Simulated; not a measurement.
## Geometry relaxation, with input and output: TaCuN2

- system: TaCuN2 (R-3m, 4 atoms in the cell)
- method: DFT, PBE, plane waves, PAW, no spin polarisation

The structure derives from an entry of the Crystallography Open Database. Figures and captions count atoms from 1; the log counts them from 0 in places.

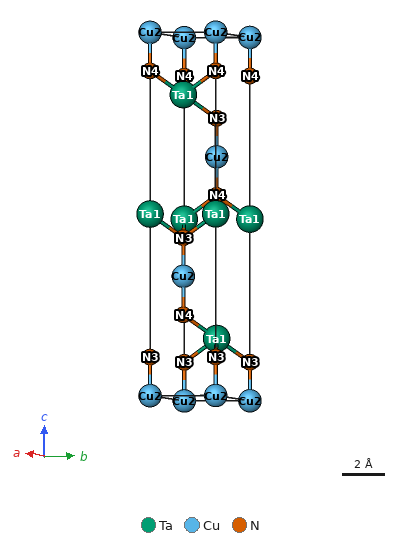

**Figure 1.** The input geometry (ball-and-stick view of the cell 3 times as large as that of the calculation, set on its symmetry axes, seen at an oblique angle; atoms are numbered from 1 in the order of the input). Near neighbours in the crystal (not all of them lie inside the picture): Ta has 6 N at 2.11 Å; Cu has 2 N at 1.86 Å; N has 1 Cu at 1.86 Å and 3 Ta at 2.11 Å.

## Input
```yaml
crystal:
  lattice:
    - [1.5762111839, 0.9100259513, 5.8389043645]
    - [-1.5762111839, 0.9100259513, 5.8389043645]
    - [0.0, -1.8200519026, 5.8389043645]
  atoms:
    - { symbol: Ta, position: [0.5, 0.5, 0.5] }
    - { symbol: Cu, position: [0.0, 0.0, 0.0] }
    - { symbol: "N", position: [0.1060717353, 0.1060717353, 0.1060717353] }
    - { symbol: "N", position: [0.8939282647, 0.8939282647, 0.8939282647] }
basis:
  ecutwfc: 300
  ecutrho_ratio: 4
kpoints:
  mp_grid: { grid: [6, 6, 6] }
hamiltonian:
  xc: pbe
scf:
  occupations: { method: gaussian, width: 0.05 }
output:
  forces: true
  stress: true
  eigenvalues: true
relax:
  f_tol: 0.01
  max_steps: 30
  cell: { stress_tol: 0.05 }
```

Launch command:
```bash
dft run input.yaml --threads 1 --pin off --max-ram 2560MiB --backend cpu --events-out ev --progress --plain --runs-dir out
```

## Log
```
Warning: basis.ecutwfc = 300 eV is below the records' recommended 420 eV, and the density's cutoff is lower with it unless basis.ecutrho_ratio is high enough to keep the records' density cutoff: compare with a run at a higher cutoff
Warning: basis.ecutrho_ratio = 4 (ecutrho = 1200 eV) is below the records' recommended 1680 eV
basis.fft_grid_basis auto: the FFT boxes are laid along the combinations [[1, 0, -1], [0, 1, -1], [0, 0, 1]] of the cell's own vectors, 3.152, 3.152 and 6.116 Å long. The dense box has 18×18×36 points. Along the cell's own vectors, as sized, it would have 36×36×36, 4.00 times as many. Of the 12 symmetry operations that the crystal satisfies within crystal.symmetry.tolerance (time reversal apart; of a slab, those that keep its plane) the dense box along the cell's own vectors carries 12, and the one as laid loses 8 of those. basis.fft_grid_basis: typed keeps the cell's own vectors: state it where this run's energies or levels are differenced outside the engine with another run's, or held beside a run that keeps those vectors.
Engine: dft, x86_64-unknown-linux-gnu
Pseudopotentials: kind: paw
Pseudopotential: Ta, paw, valence charge 13, recommended cutoff 420 eV (normal), Ta.paw
Pseudopotential: Cu, paw, valence charge 19, recommended cutoff 420 eV (normal), Cu.paw
Pseudopotential: N, paw, valence charge 5, recommended cutoff 420 eV (normal), N.paw
Functional definition: PBE
  parameter kappa = 0.804
  parameter beta = 0.06672455060314922
  exchange = pbe_x(kappa = kappa, mu = beta*pi^2/3)
  correlation = pbe_c(beta = beta)
Crystal: 4 atoms, lattice volume = 50.252 Å³
Basis set: ecut = 300 eV, 611 PW (Γ), FFT grids on a1−a3, a2−a3, a3, exchange–correlation on 36×36×72 points (8 copies of the dense FFT grid, shifted against one another)
Bands: 26, of which v1, the nominal top of the filled ones, is band 21 counted from 1 (20 counted from 0)
Symmetry: 12 space group operations
Space group: R-3m (ITA 166), of the structure as read, at distance tolerance 3.7e-5 Å
k-points: 32 of 216
Non-local potential: Ta, projectors of the file, l = 0: 3, l = 1: 2, l = 2: 2, l = 3: 1
Non-local potential: Cu, projectors of the file, l = 0: 3, l = 1: 2, l = 2: 3, l = 3: 1
Non-local potential: N, projectors of the file, l = 0: 2, l = 1: 2, l = 2: 1
PAW form: soft (Blöchl's): semilocal exchange-correlation on the pseudo side does not see the compensation charge
PAW one-centre angular grid: Ta, 590 points (default); XC on 64 Gauss nodes
PAW one-centre angular grid: Cu, 590 points (default); XC on 64 Gauss nodes
PAW one-centre angular grid: N, 110 points (default); XC on 64 Gauss nodes
Initial density: superposition of atomic densities (neutral atoms: chi_scale 0, normalization atom), corrected by the library's trained network
Initial wavefunctions: pseudopotential atomic-orbital guess
Functional: x = pbe(κ = 0.804, μ = 0.2195149727645171), c = pbe(β = 0.06672455060314922)
SCF iter   1: F=—  HF=-17326.747853 eV  |F-HF|=—  |Δ(HF+E_count)|=         —  Δρ=9.52e-3  dr2=1.17e-2  ethr=1.77e-3  ⟨swp⟩=5.9  Hψ=3299  notcnv=0
preconditioner: auto → none  [insulator: Δε(μ)=0.495 eV  Ē_g=8.437 eV  σ=0.050 eV  W_gap=1.00  n_scr=16 (ndim 8)  ℏωp=26.7 eV  f_vac=0.002  D(μ)=0.00/eV (n_scr^D=0)  ε∞_Penn≈11.0]
SCF iter   2: F=—  HF=-17326.741684 eV  |F-HF|=—  |Δ(HF+E_count)|=   6.17e-3  Δρ=8.64e-3  dr2=1.92e-2  ethr=2.78e-5  ⟨swp⟩=2.0  Hψ=1886  notcnv=0  defer=30
SCF iter   3: F=—  HF=-17326.742279 eV  |F-HF|=—  |Δ(HF+E_count)|=   5.95e-4  Δρ=2.50e-3  dr2=2.10e-3  ethr=2.78e-5  ⟨swp⟩=2.0  Hψ=1263  notcnv=0  defer=30
SCF iter   4: F=—  HF=-17326.741449 eV  |F-HF|=—  |Δ(HF+E_count)|=   8.30e-4  Δρ=4.17e-4  dr2=3.44e-5  ethr=5.00e-6  ⟨swp⟩=2.0  Hψ=1473  notcnv=0  defer=30
SCF iter   5: F=—  HF=-17326.741694 eV  |F-HF|=—  |Δ(HF+E_count)|=   2.45e-4  Δρ=7.05e-5  dr2=1.04e-6  ethr=8.20e-8  ⟨swp⟩=2.0  Hψ=1139  notcnv=0  defer=30
SCF iter   6: F=-17326.741694 eV  HF=-17326.741694 eV  |F-HF|=1.28e-8  |Δ(HF+E_count)|=   7.56e-7  Δρ=8.91e-6  dr2=3.28e-8  ethr=2.38e-10  ⟨swp⟩=6.1  Hψ=3535  notcnv=0
SCF 1 converged in 6 iterations: F = -17326.741694 eV  dr2 = 3.28e-8
  greatest PAW one-centre occupation: 1.000 electrons in one spin orbital (limit 2), on the Cu atom at site 1 (counted from 0), in its partial waves of l = 0
relax step   1: F+E_penalty+E_count = -17326.74169430 eV  Δ(F+E_penalty+E_count) = +0.000e0 eV  max|allowed force component| = 1.777e-4 eV/Å  Δτ_max = 0.0000 Å  P = +0.011 GPa  Ω = 50.252 Å³  (6 SCF iters, dr2 threshold 1.00e-7 eV, accepted)
Initial density: handed on by an earlier stage of this run
Initial wavefunctions: pseudopotential atomic-orbital guess (no wavefunctions were taken with the density)
iter 1 solved again at ethr=1.25e-7 eV; its pass at ethr=3.10e-3 eV (dr2=5.25e-5 eV) is discarded
SCF iter   1: F=—  HF=-17326.741454 eV  |F-HF|=—  |Δ(HF+E_count)|=         —  Δρ=1.46e-5  dr2=5.90e-8  ethr=1.25e-7  ⟨swp⟩=3.0  Hψ=5321  notcnv=0
preconditioner: auto → none  [insulator: Δε(μ)=0.533 eV  Ē_g=8.446 eV  σ=0.050 eV  W_gap=1.00  n_scr=16 (ndim 8)  ℏωp=26.7 eV  f_vac=0.002  D(μ)=0.00/eV (n_scr^D=0)  ε∞_Penn≈11.0]
SCF iter   2: F=—  HF=-17326.741694 eV  |F-HF|=—  |Δ(HF+E_count)|=   2.40e-4  Δρ=1.00e-5  dr2=2.51e-8  ethr=1.41e-10  ⟨swp⟩=3.0  Hψ=1687  notcnv=0
SCF iter   3: F=—  HF=-17326.741694 eV  |F-HF|=—  |Δ(HF+E_count)|=   4.68e-9  Δρ=4.83e-6  dr2=5.44e-9  ethr=5.96e-11  ⟨swp⟩=2.0  Hψ=1106  notcnv=0
SCF iter   4: F=—  HF=-17326.741694 eV  |F-HF|=—  |Δ(HF+E_count)|=   1.15e-9  Δρ=1.52e-6  dr2=3.88e-10  ethr=1.30e-11  ⟨swp⟩=2.2  Hψ=1173  notcnv=0
iter 5 did not close the SCF: its close was put off for the readings that it lacked (scf_convergence_deferred on its scf_iter line)
SCF iter   5: F=-17326.741694 eV  HF=-17326.741694 eV  |F-HF|=7.28e-12  |Δ(HF+E_count)|=  2.15e-10  Δρ=1.98e-7  dr2=1.42e-11  ethr=1.00e-12  ⟨swp⟩=2.0  Hψ=1467  notcnv=0
SCF iter   6: F=-17326.741694 eV  HF=-17326.741694 eV  |F-HF|=0.00e0  |Δ(HF+E_count)|=  7.28e-12  Δρ=1.54e-7  dr2=5.54e-12  ethr=1.00e-12  ⟨swp⟩=3.0  Hψ=2698  notcnv=0
SCF 2 converged in 6 iterations: F = -17326.741694 eV  dr2 = 5.54e-12
relax step   2: F+E_penalty+E_count = -17326.74169432 eV  Δ(F+E_penalty+E_count) = -1.631e-8 eV  max|allowed force component| = 1.557e-4 eV/Å  Δτ_max = 0.0000 Å  P = +0.012 GPa  Ω = 50.252 Å³  stress off target by 2.76e-2 GPa  SCF on the basis re-selected at this cell (its energy is not comparable with the rows above)  (6 SCF iters)
```

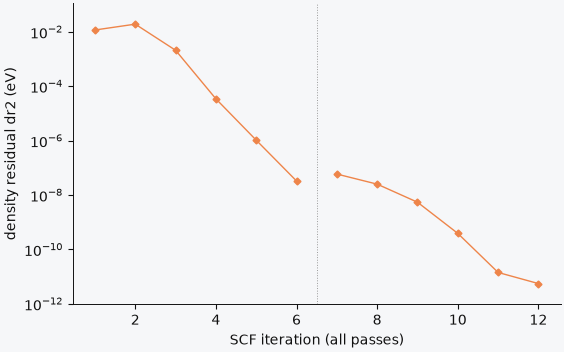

**Figure 2.** Convergence of the self-consistent field: density residual dr2 against the SCF iteration. The dotted lines part the SCF passes of the relaxation: geometry steps, rejected trials and re-solves on a re-selected basis. The passes take 6 and 6 iterations.

```
basis re-selected at this cell: Δ(F+E_penalty+E_count) = -1.631e-8 eV, ΔP = +0.001 GPa vs the last step (what re-selecting the basis moved, of the pressure what is left beyond the Pulay correction that the steps carried, after the strain that the cell walked since its last selection, with what the two solves' SCF thresholds leave and, on support functions, any second-order correction that the steps lacked; it is no measure of the basis error at this ecutwfc). This SCF's stress stands 2.76e-2 GPa from its target on what of the cell is left free (relax.cell.stress_tol is 5.00e-2 GPa) and its largest allowed force component is 1.56e-4 eV/Å (relax.f_tol is 1.00e-2 eV/Å): within both
SCF converged after 6 iterations
Free energy (F): -17326.741694 eV
Harris-Foulkes:  -17326.741694 eV  (|F-HF|=0.00e0)
Internal energy: -17326.741694 eV  (E = F + TS)
E sigma→0 (E₀):  -17326.741694 eV
Fermi energy:    12.972666 eV
--- Per-component energies (eV) ---
  E_band       = -582.104770
  E_kinetic    = 926.760123
  E_local      = -6118.691663  (includes V_loc(G=0)·N_el)
  E_nonlocal   = 507.322420
  E_hartree    = 2600.686368
  E_xc         = -427.101067
  E_vxc        = -470.784719  (∫ρ·V_xc dr)
  E_paw        = -10325.959604  (= ΣΔE_a)
  E_vpaw       = -628.080858  (= ΣTr[D̂ρ^β])
  E_aug_tail   = -0.002848  (compensation charges beyond the density's cutoff)
  E_ewald      = -4489.755424
  E_smearing   = -0.000000  (= −TS)
  E_closure    = -0.000000  (closes the sum)
  Σ components = -17326.741694   (vs F -17326.741694, Δ=0.00e0)
--- Forces (eV/Å), atoms counted from 1 ---
  atom   1  Ta     0.00000000     0.00000000     0.00000000
  atom   2  Cu    -0.00000000     0.00000000     0.00000000
  atom   3  N      0.00000000     0.00000000     0.00015570
  atom   4  N      0.00000000    -0.00000000    -0.00015570
  max |Σ_I F_I| component: 2.31e-18 eV/Å
--- Stress (GPa, compression-positive) ---
        0.027560       0.000000       0.000000
        0.000000       0.027560      -0.000000
        0.000000      -0.000000      -0.019276
  P = ⅓ Tr σ = 0.0119 GPa (0.119 kbar)
--- Band table (eV; the first three rows and the last of 32) ---
  k-point 0: bands = ["-99.2383", "-56.8253", "-56.5041", "-56.5041", "-56.1444", "-22.7153", "-22.4060", "-22.4060", "-3.5053", "-0.8317", "5.1830", "7.3707", "7.3707", "9.3348", "10.3084", "10.7844", "10.7844", "10.9525", "10.9525", "11.7269", "11.7269", "13.9821", "13.9821", "14.2536", "16.9056", "20.1799"]
  k-point 1: bands = ["-99.2371", "-56.8244", "-56.5046", "-56.5034", "-56.1365", "-22.6885", "-22.5583", "-22.4386", "-3.0184", "-1.0920", "5.6744", "7.0694", "7.7070", "9.1843", "10.2226", "10.6084", "10.6225", "10.8907", "10.9163", "11.3061", "11.3759", "14.2139", "14.5824", "14.9875", "17.3292", "19.0441"]
  k-point 2: bands = ["-99.2357", "-56.8232", "-56.5052", "-56.5039", "-56.1206", "-22.8521", "-22.6328", "-22.5032", "-2.1314", "-1.3998", "6.4206", "7.1149", "8.0042", "8.2322", "9.7753", "9.8564", "10.3286", "11.1486", "11.1827", "11.6731", "11.8977", "13.9407", "15.5503", "15.9686", "16.9669", "19.4859"]
  k-point 31: bands = ["-99.2361", "-56.8218", "-56.5036", "-56.5036", "-56.1443", "-22.7158", "-22.4060", "-22.4060", "-3.3269", "-1.2316", "6.4908", "7.5013", "7.5013", "8.2714", "9.4171", "10.0924", "10.0924", "10.7942", "10.7942", "12.7069", "12.7069", "13.9239", "13.9239", "15.6412", "17.3304", "19.3936"]
--- Relaxed structure (1 steps of the walk, 1 accepted, 1 SCFs on fresh bases) ---
  F+E_penalty+E_count = -17326.74169432 eV   max|allowed force component| = 1.557e-4 eV/Å   (the final SCF, on the basis selected at the relaxed cell)
  cell:  # Å, volume = 50.2517 Å³
    - [1.5762111838789006, 0.9100259513121817, 5.8389043645]
    - [-1.5762111838789006, 0.9100259513121817, 5.8389043645]
    - [0.0, -1.8200519026243633, 5.8389043645]
  atoms:
    - { symbol: Ta, position: [0.5, 0.5, 0.5] }
    - { symbol: Cu, position: [0.0, 0.0, 0.0] }
    - { symbol: N, position: [0.10607173529999998, 0.10607173529999998, 0.10607173529999998] }
    - { symbol: N, position: [0.8939282647, 0.8939282647, 0.8939282647] }
```

## Trajectory as extended XYZ (Å, eV, eV/Å), 2 frames, from step=1 to step=2
```
4
Lattice="1.5762 0.9100 5.8389 -1.5762 0.9100 5.8389 0.0000 -1.8201 5.8389" Properties=species:S:1:pos:R:3:forces:R:3 step=1 energy=-17326.74169 pressure_GPa=0.01
Ta    0.0000    0.0000    8.7584    0.0000   0.0000   0.0000
Cu    0.0000    0.0000    0.0000    0.0000   0.0000   0.0000
N     0.0000    0.0000    1.8580    0.0000   0.0000   0.0002
N     0.0000    0.0000   15.6587    0.0000   0.0000  -0.0002
4
Lattice="1.5762 0.9100 5.8389 -1.5762 0.9100 5.8389 0.0000 -1.8201 5.8389" Properties=species:S:1:pos:R:3:forces:R:3 step=2 energy=-17326.74169 pressure_GPa=0.01
Ta    0.0000    0.0000    8.7584    0.0000   0.0000   0.0000
Cu    0.0000    0.0000    0.0000    0.0000   0.0000   0.0000
N     0.0000    0.0000    1.8580    0.0000   0.0000   0.0002
N     0.0000    0.0000   15.6587    0.0000   0.0000  -0.0002
```

## Results in brief

```tsv
quantity	value
outcome	converged
space group (tolerance 0.01 Å)	R-3m (166)
electrons treated	42
free energy	−17326.7417 eV
Fermi energy	12.973 eV
gap on the k-point mesh	0.53 eV
pressure	0.01 GPa
final volume	50.25 Å³
largest force (length of the vector) at the end	under 0.001 eV/Å
final cell	a = 6.116 Å, b = 6.116 Å, c = 6.116 Å, α = 29.87°, β = 29.87°, γ = 29.87°
hardware	1 thread of Intel Xeon @ 2.50GHz (Skylake/Cascade Lake), 64 GiB of memory available, shared host
wall time	4.3 s
peak memory	0.4 GiB
```

## Notes

These settings are looser than, or depart from, a standard set-up, so the numbers are not reference values for this system. Warnings of the run: the cutoff is below the recommended one. Spin–orbit coupling is left out, which matters for Ta.
